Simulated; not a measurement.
**Collinear magnetic orders of LaMnSi2**

A self-consistent run ends on one state, which hangs on the start. Several orders of LaMnSi2 are therefore started and their energies compared.

Program: an electronic-structure code. Level of theory: PBE; plane-wave spin-polarised DFT, collinear, PAW, self-consistent single point; PAW set soft_1. Results are calculated unless marked as measured.

## Step 1: The structure

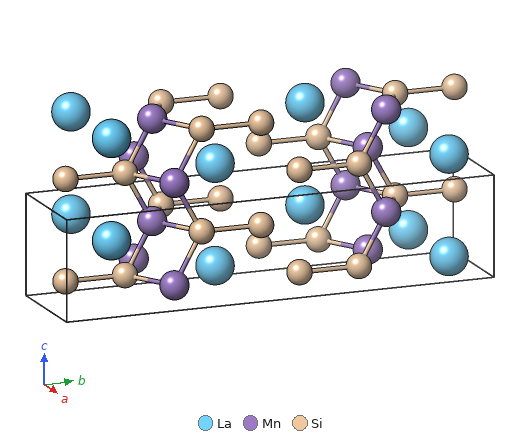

Start, viewed slightly off an axis; lanthanum blue, manganese light purple, silicon light orange. 1×1×2 cells are drawn. This picture shows the conventional cell, with its axes. Some periodic images of atoms are drawn too.

## Step 2: Order 1, typed as ferro ++

The first start has every moment pointing the same way.

The input, input.yaml:

```yaml
crystal:
  lattice:
    - [2.0955, -8.84, 0.0]
    - [2.0955, 8.84, 0.0]
    - [0.0, 0.0, 4.073]
  atoms:
    - { symbol: La, position: [0.8948, 0.1052, 0.25] }
    - { symbol: La, position: [0.1052, 0.8948, 0.75] }
    - { symbol: Mn, position: [0.2522, 0.7478, 0.25], spin: 3.5 }
    - { symbol: Mn, position: [0.7478, 0.2522, 0.75], spin: 3.5 }
    - { symbol: Si, position: [0.545, 0.455, 0.25] }
    - { symbol: Si, position: [0.455, 0.545, 0.75] }
    - { symbol: Si, position: [0.684, 0.316, 0.25] }
    - { symbol: Si, position: [0.316, 0.684, 0.75] }
magnetization:
  spin_polarized: true
kpoints:
  mp_grid: { grid: [8, 8, 8] }
hamiltonian:
  xc: pbe
  pseudopotentials: { kind: paw, paw: { folder: soft_1 } }
scf:
  occupations: { method: fermi_dirac, width: 0.05 }
  lower_state_search: "off"
checkpoint:
  write: ground.run
  compress: false
  write_wavefunctions: false
  write_every: 100000
output:
  write_density: true
  write_potential: true
  elf: true
  volumetric_format: npy
```

Run with:

```console
> dft run input.yaml --threads 4 --pin off --max-ram 15360MiB --backend cpu --events-out ev --progress --plain --runs-dir out
```

Numbers of over 12 decimals in the logs are rounded to 6 here.

What it wrote:

```text
basis.fft_grid_basis auto: the FFT boxes are laid along the combinations [[1, 1, 0], [0, 1, 0], [0, 0, 1]] of the cell's own vectors, 4.191, 9.085 and 4.073 Å long. The dense box has 30×64×30 points. Along the cell's own vectors, as sized, it would have 64×64×30, 2.13 times as many. Of the 8 symmetry operations that the crystal satisfies within crystal.symmetry.tolerance (time reversal apart; of a slab, those that ke [...]
Engine: dft, aarch64-unknown-linux-gnu
Pseudopotentials: kind: paw
Pseudopotential: La, paw, valence charge 11, recommended cutoff 420 eV (normal), soft_1/La.paw
Pseudopotential: Mn, paw, valence charge 15, recommended cutoff 420 eV (normal), soft_1/Mn.paw
Pseudopotential: Si, paw, valence charge 4, recommended cutoff 420 eV (normal), soft_1/Si.paw
Functional definition: PBE
  parameter kappa = 0.804
  parameter beta = 0.066725
  exchange = pbe_x(kappa = kappa, mu = beta*pi^2/3)
  correlation = pbe_c(beta = beta)
Crystal: 8 atoms, lattice volume = 150.898 Å³
Basis set: ecut = 420 eV, 2947 PW (Γ), FFT grids on a1+a2, a2, a3
Bands: 46, of which v1, the nominal top of the filled ones, is band 34 counted from 1 (33 counted from 0)
Symmetry: 8 space group operations
Space group: Cmcm (ITA 63), of the structure as read, at distance tolerance 5.3e-5 Å
Magnetic group: BNS 63.457 (UNI 555), of the structure as read, at distance tolerance 5.3e-5 Å
k-points: 105 of 512
Non-local potential: La, projectors of the file, l = 0: 3, l = 1: 2, l = 2: 2, l = 3: 3
Non-local potential: Mn, projectors of the file, l = 0: 3, l = 1: 2, l = 2: 3, l = 3: 1
Non-local potential: Si, projectors of the file, l = 0: 2, l = 1: 2, l = 2: 1
PAW form: soft (Blöchl's): semilocal exchange-correlation on the pseudo side does not see the compensation charge
PAW one-centre angular grid: La, 590 points (default); XC on 64 Gauss nodes
PAW one-centre angular grid: Mn, 590 points (default); XC on 64 Gauss nodes
PAW one-centre angular grid: Si, 110 points (default); XC on 64 Gauss nodes
Initial density: superposition of atomic densities (chi_scale 0.1, normalization cell, long waves kept (reshape's long-wave potential 0.28 eV rms))
Starting moments: Σ|m| = 7 μB on 2 of 8 sites
Initial wavefunctions: pseudopotential atomic-orbital guess
Functional: x = pbe(κ = 0.804, μ = 0.219515), c = pbe(β = 0.066725)
SCF iter   1: F=—  HF=-22848.542933 eV  |F-HF|=—  |Δ(HF+E_count)|=         —  Δρ=1.04e-1 (↑1.04e-1 ↓3.13e-2)  dr2=5.12e1  dr2_m=2.02e0  M=5.158 μB ∫|m|=5.756 μB  β_m=0.30  ethr=3.10e-3  ⟨swp⟩=6.9  Hψ=42282  notcnv=0
preconditioner: auto → Kerker (q_TF=auto, 2.389 Å⁻¹)  [metal: Δε(μ)=0.010 eV  Ē_g=8.412 eV  σ=0.050 eV  W_gap=0.05  n_scr=36 (ndim 8)  ℏωp=20.9 eV  f_vac=0.000  D(μ)=5.89/eV (n_scr^D=48)]
spin=Collinear: Kerker preconditioning applied to the charge; magnetization (m = ρ↑ − ρ↓) channel mixes plain (no charge-response kernel on spin).
SCF iter   2: F=—  HF=-22846.487556 eV  |F-HF|=—  |Δ(HF+E_count)|=    2.06e0  Δρ=6.32e-2 (↑2.79e-2 ↓6.32e-2)  dr2=1.14e1  dr2_m=6.17e-1  M=5.001 μB ∫|m|=5.884 μB  β_m=0.30  ethr=3.10e-3  ⟨swp⟩=6.2  Hψ=32413  notcnv=0  defer=584
Mixer restart at iter 2: flushing history
spin-set hold released at iteration 2 (the charge has settled, or the pull on large starting moments outlasts its swing): the magnetisation degrees of freedom join the quasi-Newton model from the next iteration; the mixer history was flushed
SCF iter   3: F=—  HF=-22846.045581 eV  |F-HF|=—  |Δ(HF+E_count)|=   4.42e-1  Δρ=5.21e-2 (↑5.21e-2 ↓1.03e-2)  dr2=7.16e0  dr2_m=1.08e0  M=4.727 μB ∫|m|=5.630 μB  β_m=0.27  ethr=3.10e-3  ⟨swp⟩=5.5  Hψ=28665  notcnv=0  defer=691
SCF iter   4: F=—  HF=-22845.705031 eV  |F-HF|=—  |Δ(HF+E_count)|=   3.41e-1  Δρ=2.41e-2 (↑1.58e-2 ↓2.41e-2)  dr2=4.46e-1  dr2_m=4.73e-1  M=4.722 μB ∫|m|=5.709 μB  β_m=0.20  ethr=3.10e-3  ⟨swp⟩=4.2  Hψ=18541  notcnv=0  defer=590
SCF iter   5: F=—  HF=-22845.817006 eV  |F-HF|=—  |Δ(HF+E_count)|=   1.12e-1  Δρ=2.24e-2 (↑1.40e-2 ↓2.24e-2)  dr2=2.66e-1  dr2_m=4.17e-1  M=4.384 μB ∫|m|=5.435 μB  β_m=0.18  ethr=6.57e-4  ⟨swp⟩=3.7  Hψ=12676  notcnv=0  defer=602
SCF iter   6: F=—  HF=-22845.978081 eV  |F-HF|=—  |Δ(HF+E_count)|=   1.61e-1  Δρ=1.40e-2 (↑1.40e-2 ↓1.33e-2)  dr2=3.46e-2  dr2_m=2.51e-1  M=3.851 μB ∫|m|=4.882 μB  β_m=0.31  ethr=3.91e-4  ⟨swp⟩=4.6  Hψ=16308  notcnv=0  defer=602
SCF iter   7: F=—  HF=-22846.108102 eV  |F-HF|=—  |Δ(HF+E_count)|=   1.30e-1  Δρ=5.95e-3 (↑3.35e-3 ↓5.95e-3)  dr2=2.26e-1  dr2_m=1.42e-2  M=3.404 μB ∫|m|=4.125 μB  β_m=0.58  ethr=5.09e-5  ⟨swp⟩=4.8  Hψ=23890  notcnv=0  defer=570
SCF iter   8: F=—  HF=-22845.967432 eV  |F-HF|=—  |Δ(HF+E_count)|=   1.41e-1  Δρ=2.55e-2 (↑2.55e-2 ↓4.94e-3)  dr2=1.71e0  dr2_m=2.40e-1  M=2.588 μB ∫|m|=2.867 μB  β_m=0.59  ethr=5.09e-5  ⟨swp⟩=4.9  Hψ=25687  notcnv=0  defer=585  recentre
SCF iter   9: F=—  HF=-22846.060632 eV  |F-HF|=—  |Δ(HF+E_count)|=   9.32e-2  Δρ=8.91e-3 (↑4.63e-3 ↓8.91e-3)  dr2=3.08e-2  dr2_m=6.13e-2  M=3.278 μB ∫|m|=3.787 μB  β_m=0.51  ethr=5.09e-5  ⟨swp⟩=5.4  Hψ=24447  notcnv=0  defer=623
SCF iter  10: F=—  HF=-22846.077297 eV  |F-HF|=—  |Δ(HF+E_count)|=   1.67e-2  Δρ=3.58e-3 (↑1.82e-3 ↓3.58e-3)  dr2=5.30e-3  dr2_m=9.46e-3  M=3.388 μB ∫|m|=3.993 μB  β_m=0.75  ethr=4.53e-5  ⟨swp⟩=2.6  Hψ=13776  notcnv=0  defer=601
SCF iter  11: F=—  HF=-22846.079302 eV  |F-HF|=—  |Δ(HF+E_count)|=   2.01e-3  Δρ=1.25e-3 (↑9.03e-4 ↓1.25e-3)  dr2=3.31e-4  dr2_m=1.53e-3  M=3.423 μB ∫|m|=4.064 μB  β_m=0.88  ethr=7.80e-6  ⟨swp⟩=2.1  Hψ=11660  notcnv=0  defer=595
SCF iter  12: F=—  HF=-22846.079845 eV  |F-HF|=—  |Δ(HF+E_count)|=   5.43e-4  Δρ=1.51e-4 (↑5.15e-5 ↓1.51e-4)  dr2=5.55e-5  dr2_m=7.08e-6  M=3.449 μB ∫|m|=4.113 μB  β_m=0.91  ethr=4.87e-7  ⟨swp⟩=2.9  Hψ=16480  notcnv=0  defer=592
SCF iter  13: F=—  HF=-22846.079841 eV  |F-HF|=—  |Δ(HF+E_count)|=   4.40e-6  Δρ=2.77e-5 (↑2.21e-5 ↓2.77e-5)  dr2=4.96e-6  dr2_m=1.66e-7  M=3.450 μB ∫|m|=4.115 μB  β_m=0.95  ethr=8.17e-8  ⟨swp⟩=2.1  Hψ=13310  notcnv=0  defer=592
iter 14 did not close the SCF: its close was put off for a magnetic moment that had not settled (scf_convergence_deferred on its scf_iter line)
SCF iter  14: F=-22846.079841 eV  HF=-22846.079841 eV  |F-HF|=3.27e-9  |Δ(HF+E_count)|=   1.68e-7  Δρ=7.48e-6 (↑7.48e-6 ↓7.13e-6)  dr2=6.46e-8  dr2_m=5.39e-8  M=3.449 μB ∫|m|=4.114 μB  β_m=0.98  ethr=1.47e-10  ⟨swp⟩=13.7  Hψ=51461  notcnv=0
SCF iter  15: F=-22846.079841 eV  HF=-22846.079841 eV  |F-HF|=7.70e-9  |Δ(HF+E_count)|=   3.74e-8  Δρ=2.85e-6 (↑1.26e-6 ↓2.85e-6)  dr2=1.42e-8  dr2_m=2.86e-9  M=3.450 μB ∫|m|=4.114 μB  ethr=9.50e-11  ⟨swp⟩=1.0  Hψ=26206  notcnv=0
SCF 1 converged in 15 iterations: F = -22846.079841 eV  dr2 = 1.42e-8
  greatest PAW one-centre occupation: 1.000 electrons in one spin orbital (limit 2), on the Mn atom at site 3 (counted from 0), in its partial waves of l = 0
SCF converged after 15 iterations
Magnetization: 3.4495 μB (35.7248 up, 32.2752 down)
Absolute magnetization: 4.1194 μB (∫|ρ↑−ρ↓|, with the PAW one-centre terms)
Spin contamination: 0.2319 ħ² per cell (⟨S²⟩ above its minimum at these occupations)
Per-site moments (μB) at R_I (Å): [(-0.00924303, 1.282820), (-0.00924303, 1.282820), (1.713781, 0.960309), (1.713781, 0.960309), (-0.00720958, 1.013727), (-0.00720958, 1.013727), (-0.062720, 0.960309), (-0.062720, 0.960309)]
Free energy (F): -22846.079841 eV
Harris-Foulkes:  -22846.079841 eV  (|F-HF|=7.70e-9)
Internal energy: -22846.050059 eV  (E = F + TS)
E sigma→0 (E₀):  -22846.064950 eV
Entropy (-TS):   -0.029782 eV (-3.723 meV/atom)
Fermi energy:    11.905685 eV
--- Per-component energies (eV) ---
  E_band       = -518.850389
  E_kinetic    = 1178.516180
  E_local      = -7983.753066  (includes V_loc(G=0)·N_el)
  E_nonlocal   = 1178.544541
  E_hartree    = 3362.943413
  E_xc         = -734.680503
  E_vxc        = -766.691718  (∫ρ·V_xc dr)
  E_paw        = -15532.859228  (= ΣΔE_a)
  E_vpaw       = -851.345173  (= ΣTr[D̂ρ^β])
  E_aug_tail   = 0.000357  (compensation charges beyond the density's cutoff)
  E_ewald      = -4314.761753
  E_smearing   = -0.029782  (= −TS)
  E_closure    = 0.000000  (closes the sum)
  Σ components = -22846.079841   (vs F -22846.079841, Δ=0.00e0)
--- Band table (eV; the first three rows and the last of 210) ---
  k-point 0 ↑: bands = [... 30 lower, 10.6418, 10.8980, 11.2000, 11.2617, 11.4523, 11.8275, 12.1690, 13.0404, ... 8 higher]
  k-point 1 ↑: bands = [... 30 lower, 10.5360, 10.8300, 11.0939, 11.2380, 11.2894, 12.1931, 12.2457, 12.7005, ... 8 higher]
  k-point 2 ↑: bands = [... 30 lower, 10.6490, 10.6609, 10.8557, 11.2218, 11.3506, 11.6024, 12.9673, 12.9680, ... 8 higher]
  k-point 104 ↓: bands = [... 30 lower, 11.4812, 11.4812, 11.7156, 11.7156, 11.9414, 11.9414, 13.4798, 13.4798, ... 8 higher]
```

Run time: 57 s. Hardware: 4 threads of Arm Neoverse V1, shared host; peak memory 1.2 GiB; 3.6 min of CPU time.

Site moment by atom:

```
atom  site moment (μB)
 La1             -0.01
 La2             -0.01
 Mn3              1.71
 Mn4              1.71
 Si5             -0.01
 Si6             -0.01
 Si7             -0.06
 Si8             -0.06
```

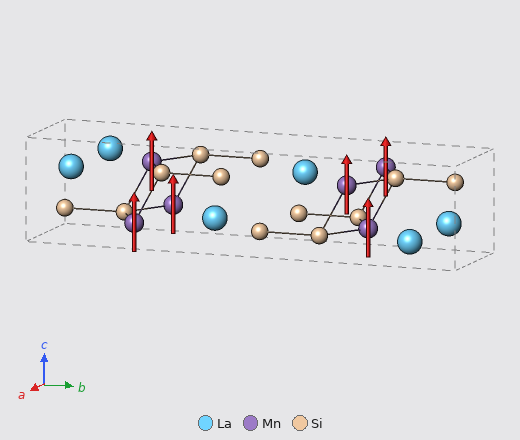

Site moment as arrows, the longest 1.71 μB. Up and down stand for the sign. Arrows give size and sign along the axis of quantisation, drawn up and down the page. Some periodic images of atoms are drawn too.

The run ends ferromagnetic, with moments up to 1.71 μB.

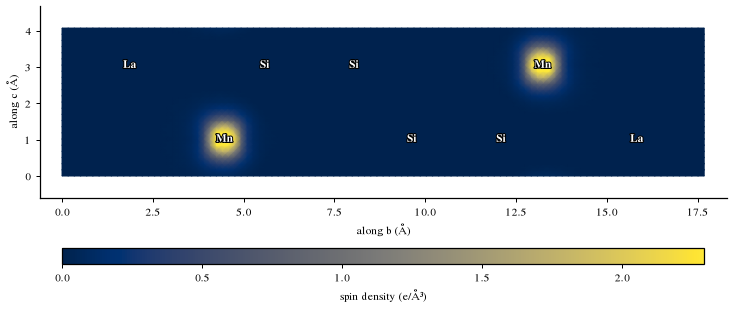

Spin density in the bc plane of the conventional cell at fractional x = 0.000, with atoms of La and Mn and Si within 0.2 Å of it.

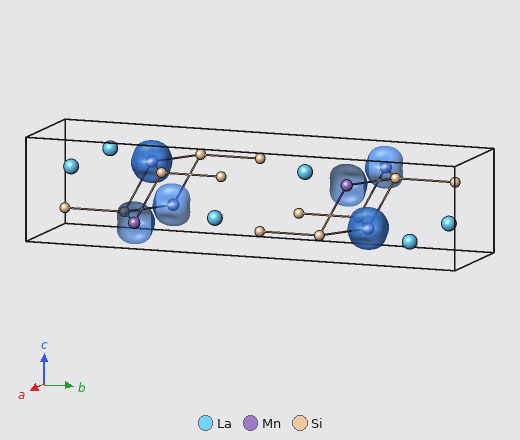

Surface of spin density = 0.19 e/Å³, which holds about 70 % of the integral of its size.

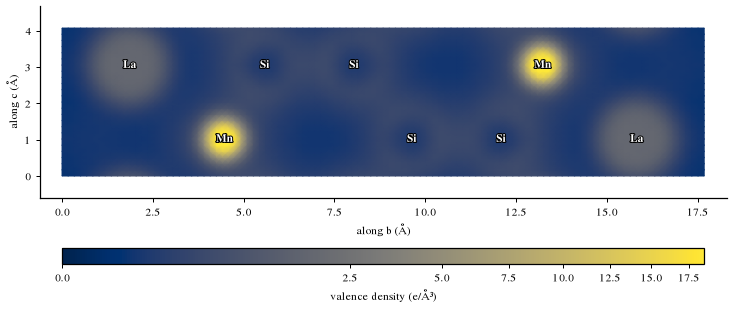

Valence density in the bc plane of the conventional cell at fractional x = 0.000, with atoms of La and Mn and Si within 0.2 Å of it. It is the smooth field of the valence electrons, not physical close to the nuclei. The colour scale is stretched toward low values.

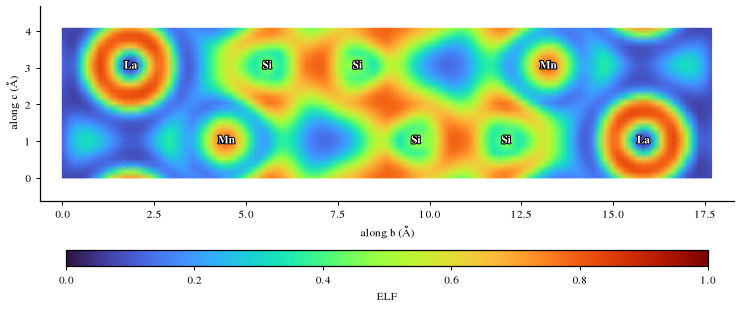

ELF in the bc plane of the conventional cell at fractional x = 0.000, with atoms of La and Mn and Si within 0.2 Å of it. It is the smooth field of the valence electrons, not physical close to the nuclei.

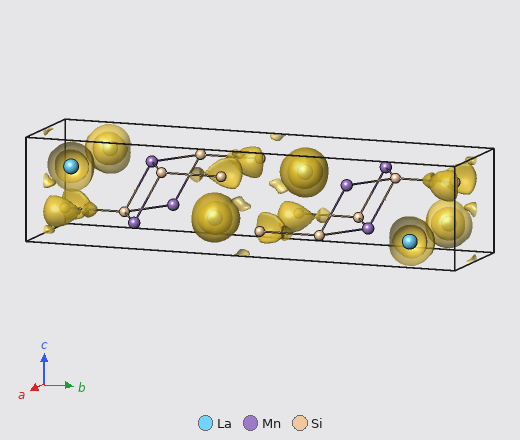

Surface of ELF = 0.77.

## Step 3: Run 2 (antiferro +−)

Now an order with opposed moments, at the same cutoff and smearing.

Edit input.yaml of step 2 so:

```diff
@@ -9,3 +9,3 @@
     - { symbol: Mn, position: [0.2522, 0.7478, 0.25], spin: 3.5 }
-    - { symbol: Mn, position: [0.7478, 0.2522, 0.75], spin: 3.5 }
+    - { symbol: Mn, position: [0.7478, 0.2522, 0.75], spin: -3.5 }
     - { symbol: Si, position: [0.545, 0.455, 0.25] }
@@ -29,6 +29 @@
   write_every: 100000
-output:
-  write_density: true
-  write_potential: true
-  elf: true
-  volumetric_format: npy
```

What it wrote:

```text
[...]
Crystal: 8 atoms, lattice volume = 150.898 Å³
Basis set: ecut = 420 eV, 2947 PW (Γ), FFT grids on a1+a2, a2, a3
Bands: 46, of which v1, the nominal top of the filled ones, is band 34 counted from 1 (33 counted from 0)
Symmetry: 4 space group operations
[...]
k-points: 105 of 512 (time reversal used)
[...]
Starting moments: Σ|m| = 7 μB on 2 of 8 sites
Starting magnetic order: antiferromagnet; an inversion exchanges its spin sublattices: spin-degenerate at every k-point
[...]
SCF iter   1: F=—  HF=-22848.842961 eV  |F-HF|=—  |Δ(HF+E_count)|=         —  Δρ=7.83e-2 (↑7.83e-2 ↓7.83e-2)  dr2=5.74e1  dr2_m=1.78e0  M=0.000 μB ∫|m|=6.068 μB  β_m=0.30  ethr=3.10e-3  ⟨swp⟩=7.0  Hψ=43606  notcnv=0
[...]
SCF iter  19: F=-22845.875401 eV  HF=-22845.875401 eV  |F-HF|=6.17e-9  |Δ(HF+E_count)|=   3.70e-7  Δρ=8.90e-7 (↑8.90e-7 ↓6.43e-7)  dr2=6.36e-9  dr2_m=3.68e-11  M=-0.000 μB ∫|m|=5.345 μB  ethr=2.97e-11  ⟨swp⟩=1.0  Hψ=29360  notcnv=0
SCF 1 converged in 19 iterations: F = -22845.875401 eV  dr2 = 6.36e-9
[...]
SCF converged after 19 iterations
an eigenvalue changed by more than its tolerance at an iteration that met the thresholds in force, so the SCF went on 2 times, its first undamped step at iteration 17: the last check found none over its tolerance
Magnetization: -0.0000 μB (34.0000 up, 34.0000 down)
Absolute magnetization: 5.3550 μB (∫|ρ↑−ρ↓|, with the PAW one-centre terms)
[...]
Per-site moments (μB) at R_I (Å): [(0.000815324, 1.282820), (-0.00081534, 1.282820), (2.173182, 0.960309), (-2.173185, 0.960309), (0.00176124, 1.013727), (-0.00176134, 1.013727), (0.00387917, 0.960309), (-0.00387928, 0.960309)]
Free energy (F): -22845.875401 eV
[...]
Internal energy: -22845.827601 eV  (E = F + TS)
E sigma→0 (E₀):  -22845.851501 eV
Entropy (-TS):   -0.047800 eV (-5.975 meV/atom)
Fermi energy:    11.937599 eV
[...]
```

Wall time 97 s (4 threads); peak memory 1.2 GiB; 6.5 min of CPU time.

Site moment by atom:

```
atom  site moment (μB)
 La1              0.00
 La2              0.00
 Mn3              2.17
 Mn4             -2.17
 Si5              0.00
 Si6              0.00
 Si7              0.00
 Si8              0.00
```

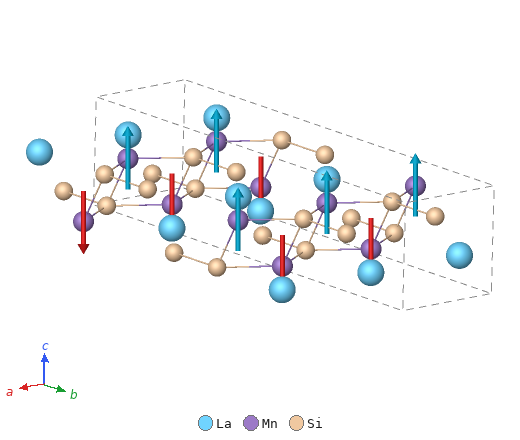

Site moment as arrows, the longest 2.17 μB. Up and down stand for the sign. Arrows give size and sign along the axis of quantisation, drawn up and down the page. The two directions have two colours. 2×1×1 conventional cells are drawn. Some periodic images of atoms are drawn too.

The run ends antiferromagnetic, with moments up to 2.17 μB, 25.6 meV an atom above the first run in free energy.

## Step 4: The states side by side

Lowest of the starts tried; no proof of the ground state. Ranking, by row:

```
 typed order        final state  order kept  energy over the lowest (meV an atom)  energy (meV a magnetic atom)  largest moment (μB)  net moment (μB a cell)  atoms
    ferro ++      ferromagnetic         yes                                     0                             0                1.714                    3.45      8
antiferro +-  antiferromagnetic         yes                                 25.55                         102.2                2.173                       0      8
```

## Step 5: Outcome

| Quantity | Value |
| --- | --- |
| lowest state found | ferromagnetic (typed ferro ++) |
| largest site moment in that state | 1.71 μB |
| net moment a cell in that state | 3.45 μB |
| next state | antiferromagnetic, 102 meV a magnetic atom higher |

What this shows: Of the runs that finished, the ferromagnetic state from the start «ferro ++» lies lowest, with moments up to 1.71 μB, 102 meV a magnetic atom below the next, an antiferromagnetic state. A coupling run on the lowest state with moments reads a negative rotation (-35 meV a cell at q = (0.38, -0.38, 0.00) of its cell, a point of a coarse mesh), so another order, collinear or not, may lie lower; for orders in the ranking the self-consistent energies outweigh this reading.

What this leaves open: Only free energies at a smearing of 0.05 eV are compared; with states at the Fermi level the differences shift at zero width. Only 2 distinct end states were reached, which is no proof of the ground state: further patterns and wavevectors are not in the ranking. The cell is a database entry; whether it is the phase that this substance takes at low temperature was not checked, so the results belong to this structure alone. The program's own search for lower states was off in the run that this rests on.

[Logs and program files are shortened in this print: banners, set-up blocks, solver, clock and traceback lines can be left out without a mark of their own.]

[Logs are printed without paths, hosts, clocks, repeated set-up lines and the standing remarks that a program may print on its own settings, such as how far it seeks lower states.]

[Hosts, paths, dates, database ids (printed as entryN), source tags and the programs' standing remarks are cut or masked in the printed files.]

[Where a cell is said to come from a database of computed structures, the database is the Materials Project.]
